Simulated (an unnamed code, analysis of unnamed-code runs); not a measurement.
# V_H in MgH2 (P4_2/mnm), charge 0

Aim: the structure, spin and electronic states of V_H in MgH2 (P4_2/mnm) with charge 0. The model is a cell of 96 host atoms with 1 H taken out.

Method: plane-wave PAW DFT, PBEsol; relaxation and single points of a defect supercell, in the unnamed code.

### 1. Starting point

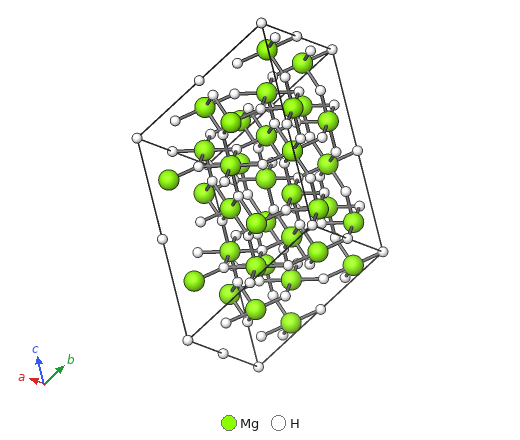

The starting structure, seen slightly off an axis (magnesium green, hydrogen white). Bonds to atoms that aren't drawn are left out. Some periodic images of atoms are drawn too.

The cell holds 95 atoms: 32 Mg and 63 H. Its edges and angles: a = 10.787 Å, b = 10.787 Å, c = 12.663 Å, α = 54.1°, β = 54.1°, γ = 71.9°. It derives from MgH2 (space group P4_2/mnm). Nearest the centre at fractional (0.473, 0.277, 0.625): Mg60 at 1.93 Å, Mg16 at 1.95 Å, Mg86 at 1.95 Å, H23 at 2.48 Å, H21 at 2.74 Å, H92 at 2.74 Å, H18 at 2.74 Å, H76 at 2.74 Å.

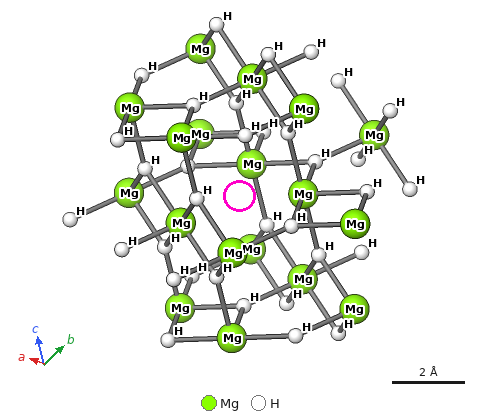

The atoms within 5 Å of the centre. A ring marks the centre wherever it is empty.

The host's dielectric constants go in as inputs: (4.16, 4.16, 4.21) for the electrons alone, (11.89, 11.89, 8.50) with the ions, from a response run on this crystal (DFPT, PBEsol) at that run's own cell.

The cell's shortest repeat is 10.8 Å.

The run is spin-polarised, with the moment locked to 1 μB.

### 2. Relaxation, PBEsol

Each atom starts 0.05 Å or so off its site in a random direction: a symmetric start keeps its symmetry, and would miss off-centre moves and Jahn–Teller distortions. Forces are taken at the zone centre alone. The electron count is odd, so at least one spin is unpaired; this run locks the moment at 1 μB.

Input file q0_M1.relax_smeared/input.yaml:

```yaml
crystal:
  lattice:
    - [0.0, 4.47718515, 3.0077407]
    - [4.47718515, 0.0, 3.0077407]
    - [4.47718515, 4.47718515, 0.0]
  atoms:
    - { symbol: Mg, position: [0.25, 0.25, 0.25] }
    - { symbol: Mg, position: [0.75, 0.75, 0.75] }
    - { symbol: Mg, position: [0.0, 0.0, 0.0] }
    - { symbol: Mg, position: [0.5, 0.5, 0.5] }
    - { symbol: H, position: [0.0, 0.0, 0.69554375] }
    - { symbol: H, position: [0.5, 0.5, 0.19554375] }
    - { symbol: H, position: [0.44554375, 0.05445625, 0.75] }
    - { symbol: H, position: [0.94554375, 0.55445625, 0.25] }
    - { symbol: H, position: [0.0, 0.0, 0.30445625] }
    - { symbol: H, position: [0.5, 0.5, 0.80445625] }
    - { symbol: H, position: [0.05445625, 0.44554375, 0.75] }
    - { symbol: H, position: [0.55445625, 0.94554375, 0.25] }
  supercell: [2, 2, 2]
  defects: [{ vacancy: 19 }]
basis:
  ecutwfc: 420
  xc_grid: 2
hamiltonian:
  xc: pbesol
kpoints:
  mp_grid: { grid: [1, 1, 1] }
magnetization:
  spin_polarized: true
  initial_magnetization: 1
  spin_locking: { lock_magnetization: hard }
scf:
  occupations: { method: fermi_dirac, width: 0.01 }
  max_iter: 60
output:
  forces: true
  charged_corrections: { epsilon: [4.16, 4.16, 4.21], static_epsilon: [11.89, 11.89, 8.5] }
relax:
  f_tol: 0.01
  max_steps: 80
  random_displacement: { amplitude: 0.05, seed: 7 }
checkpoint:
  write: "../q0_M1.relax_smeared.run"
  compress: false
  write_wavefunctions: true
  write_every: 100000
```

On the command line:

```console
$ dft run input.yaml --threads 4 --pin off --max-ram 7536MiB --backend cpu --events-out ev --progress --plain --runs-dir out
```

Numbers of over 12 decimals in the logs are rounded to 6 here.

The log of the run:

```text
[... repeated set-up lines and file paths are left out, and long positions are rounded to six places ...]
Engine: dft, x86_64-unknown-linux-gnu
Pseudopotentials: kind: paw
Pseudopotential: Mg, paw, valence charge 10, recommended cutoff 420 eV (normal), Mg.paw
Pseudopotential: H, paw, valence charge 1, recommended cutoff 420 eV (normal), H.paw
Functional definition: PBEsol
  exchange = pbesol_x
  correlation = pbesol_c
Crystal: 95 atoms, lattice volume = 964.652 Å³
Basis set: ecut = 420 eV, 18765 PW (Γ), exchange–correlation on 150×150×180 points (8 copies of the dense FFT grid, shifted against one another)
Bands: 287, of which v1, the nominal top of the filled ones, is band 192 counted from 1 (191 counted from 0)
Symmetry: 1 space group operations
k-points: 1
Non-local potential: Mg, projectors of the file, l = 0: 3, l = 1: 2, l = 2: 1
Non-local potential: H, projectors of the file, l = 0: 2, l = 1: 1
PAW form: soft (Blöchl's): semilocal exchange-correlation on the pseudo side does not see the compensation charge
PAW frozen core: Mg, regenerated for the run's functional, and the local potential with it (the file was generated under x = pbe(κ = 0.804, μ = 0.219515), c = pbe(β = 0.066725))
PAW one-centre angular grid: Mg, 110 points (default); XC on 64 Gauss nodes
PAW one-centre angular grid: H, 110 points (default); XC on 64 Gauss nodes
Initial density: superposition of atomic densities (chi_scale 0.1, normalization cell, long waves kept (reshape's long-wave potential 0.02 eV rms))
Starting moments: Σ|m| = 1 μB on 95 of 95 sites
Initial wavefunctions: pseudopotential atomic-orbital guess
Functional: x = pbesol(κ = 0.804, μ = 0.123457), c = pbesol(β = 0.046)
SCF iter   1: F=—  HF=-62206.953761 eV  |F-HF|=—  |Δ(HF+E_count)|=         —  Δρ=3.94e-2 (↑3.93e-2 ↓3.94e-2)  dr2=5.38e1  dr2_m=4.47e-2  M=1.000 μB ∫|m|=1.028 μB  β_m=0.30  ethr=3.10e-3  ⟨swp⟩=5.0  Hψ=2352  notcnv=0  defer=118
preconditioner: auto → Resta (q_TF=auto, 2.339 Å⁻¹)  ε∞=2.6  [insulator: Δε(μ)=0.768 eV  Ē_g=10.515 eV  σ=0.010 eV  W_gap=1.00  n_scr=200 (ndim 8)  ℏωp=13.5 eV  f_vac=0.000  D(μ)=0.00/eV (n_scr^D=0)  ε∞_Penn≈2.6]
spin=Collinear: Resta preconditioning applied to the charge; magnetization (m = ρ↑ − ρ↓) channel mixes plain (no charge-response kernel on spin).
SCF iter   2: F=—  HF=-62196.371596 eV  |F-HF|=—  |Δ(HF+E_count)|=    1.06e1  Δρ=2.65e-2 (↑2.63e-2 ↓2.65e-2)  dr2=2.56e1  dr2_m=2.66e-2  M=1.000 μB ∫|m|=1.026 μB  β_m=0.63  ethr=3.10e-3  ⟨swp⟩=2.0  Hψ=671  notcnv=0  defer=180
SCF iter   3: F=—  HF=-62187.084157 eV  |F-HF|=—  |Δ(HF+E_count)|=    9.29e0  Δρ=2.58e-3 (↑2.58e-3 ↓2.52e-3)  dr2=1.37e-1  dr2_m=5.73e-4  M=1.000 μB ∫|m|=1.048 μB  β_m=0.69  ethr=3.10e-3  ⟨swp⟩=2.5  Hψ=533  notcnv=0  defer=180
SCF iter   4: F=—  HF=-62187.131170 eV  |F-HF|=—  |Δ(HF+E_count)|=   4.70e-2  Δρ=9.34e-4 (↑9.34e-4 ↓9.12e-4)  dr2=1.43e-2  dr2_m=4.38e-5  M=1.000 μB ∫|m|=1.053 μB  β_m=0.80  ethr=3.57e-5  ⟨swp⟩=3.5  Hψ=993  notcnv=0  defer=180
SCF iter   5: F=—  HF=-62187.141913 eV  |F-HF|=—  |Δ(HF+E_count)|=   1.07e-2  Δρ=7.37e-5 (↑7.30e-5 ↓7.37e-5)  dr2=1.47e-4  dr2_m=4.33e-7  M=1.000 μB ∫|m|=1.055 μB  β_m=0.90  ethr=3.74e-6  ⟨swp⟩=2.0  Hψ=532  notcnv=0  defer=180
SCF iter   6: F=—  HF=-62187.141943 eV  |F-HF|=—  |Δ(HF+E_count)|=   2.96e-5  Δρ=1.52e-5 (↑1.47e-5 ↓1.52e-5)  dr2=1.05e-5  dr2_m=9.59e-8  M=1.000 μB ∫|m|=1.055 μB  β_m=0.95  ethr=3.83e-8  ⟨swp⟩=2.0  Hψ=680  notcnv=0  defer=180
SCF iter   7: F=-62187.141950 eV  HF=-62187.141950 eV  |F-HF|=9.08e-8  |Δ(HF+E_count)|=   7.49e-6  Δρ=3.26e-6 (↑3.12e-6 ↓3.26e-6)  dr2=6.61e-7  dr2_m=3.08e-9  M=1.000 μB ∫|m|=1.055 μB  ethr=6.53e-10  ⟨swp⟩=4.0  Hψ=1431  notcnv=0
SCF 1 converged in 7 iterations: F = -62187.141950 eV  dr2 = 6.61e-7
  greatest PAW one-centre occupation: 1.000 electrons in one spin orbital (limit 2), on the Mg atom at site 24 (counted from 0), in its partial waves of l = 0
relax step   1: F+E_penalty+E_count = -62187.14194998 eV  Δ(F+E_penalty+E_count) = +0.000e0 eV  max|allowed force component| = 6.375e-1 eV/Å  Δτ_max = 0.0000 Å  (7 SCF iters, dr2 threshold 2.50e-6 eV, accepted)
[... the SCF cycles and remarks between the steps are left out from here to the last step ...]
relax step   2: F+E_penalty+E_count = -62187.48644439 eV  Δ(F+E_penalty+E_count) = -3.445e-1 eV  max|allowed force component| = 3.917e-1 eV/Å  Δτ_max = 0.1185 Å  (5 SCF iters, dr2 threshold 2.54e-5 eV, accepted)
relax step   3: F+E_penalty+E_count = -62187.73426242 eV  Δ(F+E_penalty+E_count) = -2.478e-1 eV  max|allowed force component| = 1.531e-2 eV/Å  Δτ_max = 0.0802 Å  (5 SCF iters, dr2 threshold 9.59e-6 eV, accepted)
relax step   4: F+E_penalty+E_count = -62187.73426258 eV  Δ(F+E_penalty+E_count) = -1.682e-7 eV  max|allowed force component| = 1.543e-2 eV/Å  Δτ_max = 0.0000 Å  (3 SCF iters, accepted)
SCF iter   1: F=—  HF=-62187.735644 eV  |F-HF|=—  |Δ(HF+E_count)|=         —  Δρ=2.27e-4 (↑2.27e-4 ↓2.25e-4)  dr2=1.45e-3  dr2_m=1.16e-6  M=1.000 μB ∫|m|=1.055 μB  β_m=0.30  ethr=5.23e-6  ⟨swp⟩=6.0  Hψ=1353  notcnv=0  defer=180
SCF iter   2: F=—  HF=-62187.735467 eV  |F-HF|=—  |Δ(HF+E_count)|=   1.77e-4  Δρ=1.61e-4 (↑1.61e-4 ↓1.61e-4)  dr2=7.55e-4  dr2_m=6.48e-7  M=1.000 μB ∫|m|=1.055 μB  β_m=0.65  ethr=3.79e-7  ⟨swp⟩=1.0  Hψ=662  notcnv=0  defer=180
SCF iter   3: F=—  HF=-62187.735270 eV  |F-HF|=—  |Δ(HF+E_count)|=   1.97e-4  Δρ=9.43e-6 (↑9.29e-6 ↓9.43e-6)  dr2=3.20e-6  dr2_m=1.62e-8  M=1.000 μB ∫|m|=1.055 μB  β_m=0.81  ethr=1.97e-7  ⟨swp⟩=2.0  Hψ=616  notcnv=0  defer=180
SCF iter   4: F=—  HF=-62187.735184 eV  |F-HF|=—  |Δ(HF+E_count)|=   8.54e-5  Δρ=2.52e-6 (↑2.52e-6 ↓2.21e-6)  dr2=2.22e-7  dr2_m=2.05e-9  M=1.000 μB ∫|m|=1.055 μB  β_m=0.91  ethr=8.34e-10  ⟨swp⟩=2.0  Hψ=713  notcnv=0  defer=180
SCF iter   5: F=-62187.735184 eV  HF=-62187.735184 eV  |F-HF|=2.04e-9  |Δ(HF+E_count)|=   5.39e-8  Δρ=3.41e-7 (↑3.41e-7 ↓3.37e-7)  dr2=4.08e-9  dr2_m=2.94e-11  M=1.000 μB ∫|m|=1.055 μB  ethr=2.61e-11  ⟨swp⟩=3.0  Hψ=1348  notcnv=0
SCF 5 converged in 5 iterations: F = -62187.735184 eV  dr2 = 4.08e-9
relax step   5: F+E_penalty+E_count = -62187.73518422 eV  Δ(F+E_penalty+E_count) = -9.216e-4 eV  max|allowed force component| = 1.263e-3 eV/Å  Δτ_max = 0.0095 Å  (5 SCF iters, accepted)
NSCF: frozen V_eff on 1 k-points
the band table was solved once a step of the walk had ended and its energy, with any forces and stress, was formed, with the checks that follow a solve (2407 applications of the Hamiltonian). They found nothing against the state; [...]
SCF converged after 5 iterations
Magnetization: 1.0000 μB (192.0000 up, 191.0000 down)
Absolute magnetization: 1.0542 μB (∫|ρ↑−ρ↓|, with the PAW one-centre terms)
Spin contamination: 0.0022 ħ² per cell (⟨S²⟩ above its minimum at these occupations)
Per-site moments (μB) at R_I (Å): [(0.000914727, 0.795413), (0.00035502, 0.792783), (0.000105679, 0.796102), [... 92 left out ...]
Free energy (F): -62187.735184 eV
Harris-Foulkes:  -62187.735184 eV  (|F-HF|=2.04e-9)
Internal energy: -62187.735184 eV  (E = F + TS)
E sigma→0 (E₀):  -62187.735184 eV
Fermi energy:    4.677700 (↑ 4.889337, ↓ 3.553549) eV
--- Per-component energies (eV) ---
  E_band       = -11937.307899
  E_kinetic    = 3295.645802
  E_local      = -54982.529417  (includes V_loc(G=0)·N_el)
  E_nonlocal   = 3153.660081
  E_hartree    = 19703.753958
  E_xc         = -1485.417677
  E_vxc        = -1930.584764  (∫ρ·V_xc dr)
  E_paw        = -9021.908920  (= ΣΔE_a)
  E_vpaw       = -880.927082  (= ΣTr[D̂ρ^β])
  E_aug_tail   = -0.080992  (compensation charges beyond the density's cutoff)
  E_ewald      = -22852.741612
  E_core_change = 1.883593  (= ΣΔE_core)
  E_smearing   = -0.000000  (= −TS)
  E_closure    = 0.000000  (closes the sum)
  Σ components = -62187.735184   (vs F -62187.735184, Δ=0.00e0)
--- Forces (eV/Å), atoms counted from 1 ---
  atom   1  Mg     0.00024005     0.00032651    -0.00037889
  atom   2  Mg    -0.00029103    -0.00076846    -0.00002907
  [... 13 atoms left out ...]
  atom  16  Mg     0.00017712     0.00039657    -0.00109871
  [... 1 atom left out ...]
  atom  18  H      0.00029602     0.00053867     0.00022292
  [... 2 atoms left out ...]
  atom  21  H     -0.00073231    -0.00004929    -0.00047894
  [... 1 atom left out ...]
  atom  23  H     -0.00031147     0.00126342     0.00011304
  [... 33 atoms left out ...]
  atom  57  H      0.00010879    -0.00046285     0.00008638
  [... 2 atoms left out ...]
  atom  60  Mg     0.00007167    -0.00024673     0.00021152
  [... 4 atoms left out ...]
  atom  65  H      0.00018364    -0.00004147     0.00010618
  [... 10 atoms left out ...]
  atom  76  H      0.00028303    -0.00018810    -0.00019992
  [... 9 atoms left out ...]
  atom  86  Mg    -0.00021397     0.00025075     0.00109404
  [... 5 atoms left out ...]
  atom  92  H     -0.00050721     0.00018204     0.00000115
  [... 3 atoms left out ...]
  max |Σ_I F_I| component: 3.10e-5 eV/Å
--- Band table (eV) ---
  k-point 0 ↑: bands = ["-71.3838", "-71.3413", "-71.3402", "-71.2862", [... 279 left out ...] "12.5403", "12.7964", "13.0315", "13.0560"]
  k-point 0 ↓: bands = ["-71.3653", "-71.3230", "-71.3220", "-71.2831", [... 279 left out ...] "12.6735", "12.8416", "13.0532", "13.0810"]
--- Relaxed structure (5 steps of the walk, 5 accepted, 0 SCFs on fresh bases) ---
  F+E_penalty+E_count = -62187.73518422 eV   max|allowed force component| = 1.263e-3 eV/Å
  atoms:
    - { symbol: Mg, position: [0.124533, 0.124957, 0.125742] }
    - { symbol: Mg, position: [0.375448, 0.374501, 0.376011] }
    [... 13 atoms left out ...]
    - { symbol: Mg, position: [0.248311, 0.248863, 0.751463] }
    [... 1 atom left out ...]
    - { symbol: H, position: [0.251067, 0.247676, 0.598609] }
    [... 2 atoms left out ...]
    - { symbol: H, position: [0.251045, 0.247804, 0.902708] }
    [... 1 atom left out ...]
    - { symbol: H, position: [0.279215, 0.470729, 0.625010] }
    [... 33 atoms left out ...]
    - { symbol: H, position: [0.747448, 0.251961, 0.402665] }
    [... 2 atoms left out ...]
    - { symbol: Mg, position: [0.622921, 0.126980, 0.625153] }
    [... 4 atoms left out ...]
    - { symbol: H, position: [0.747499, 0.251925, 0.598102] }
    [... 10 atoms left out ...]
    - { symbol: H, position: [0.502309, 0.498808, 0.347452] }
    [... 9 atoms left out ...]
    - { symbol: Mg, position: [0.501080, 0.501672, 0.498696] }
    [... 5 atoms left out ...]
    - { symbol: H, position: [0.502162, 0.498962, 0.651574] }
    [... 3 atoms left out ...]
```

It took 37 s on 4 threads of Intel Xeon Platinum 8259CL at 2.50GHz (Skylake/Cascade Lake), shared host; peak memory 2 GiB.

Relaxation path:

```
step  energy less that of the first step (eV)  largest force component (eV/Å)
   1                                   0.0000                          0.6375
   2                                  -0.3445                          0.3917
   3                                  -0.5923                          0.0153
   4                                  -0.5923                          0.0154
   5                                  -0.5932                          0.0013
```

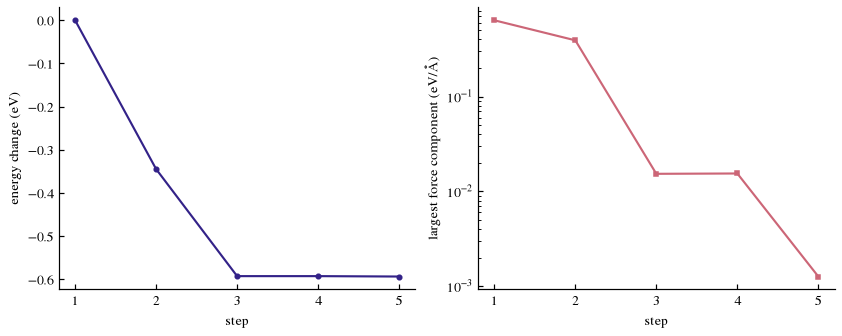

Energy and largest force along the relaxation.

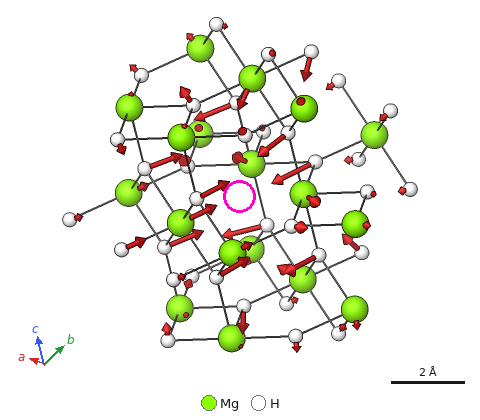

Displacements in the relaxation from the typed sites near the centre, exaggerated, the mean shift taken out; the longest in the cell stands for 0.03 Å. A ring marks the centre wherever it is empty.

The atoms that moved most (Å, from the sites as typed, ahead of the random displacement, the mean shift of all atoms taken out):

```
atom      dx      dy      dz  length
 H23  -0.022   0.020   0.000   0.030
 H76  -0.017   0.020   0.007   0.028
 H18  -0.017   0.020  -0.007   0.027
 H21  -0.019   0.016  -0.007   0.026
 H92  -0.019   0.016   0.007   0.026
 H68   0.018  -0.017   0.003   0.025
 H57   0.018  -0.016  -0.003   0.024
 H65   0.016  -0.017  -0.003   0.024
```

The largest force component ends at 0.0013 eV/Å, within the tolerance of 0.01 eV/Å. The energy fell by 0.59 eV, counted from the randomly displaced start.

Neighbours of the ideal centre at the end:

```
atom  distance (Å)
Mg60         1.902
Mg86         1.963
Mg16         1.963
 H23         2.451
 H57         2.718
 H68         2.718
 H65         2.719
 H64         2.720
 H76         2.732
 H18         2.733
 H21         2.734
 H92         2.734
```

(Continued in part 2 of 2.)

[Logs are printed without paths, hosts, clocks, repeated set-up lines and the standing remarks that a program may print on its own settings, such as how far it seeks lower states.]

[Hosts, paths, dates, database ids (printed as entryN), source tags and the programs' standing remarks are cut or masked in the printed files.]

[A defect's name tells the site on which it was built; relaxed atoms can leave that site.]

[For some hosts the program warned that the k-mesh of the response run may be too coarse for force constants and the static dielectric constant; such warnings are not shown here.]
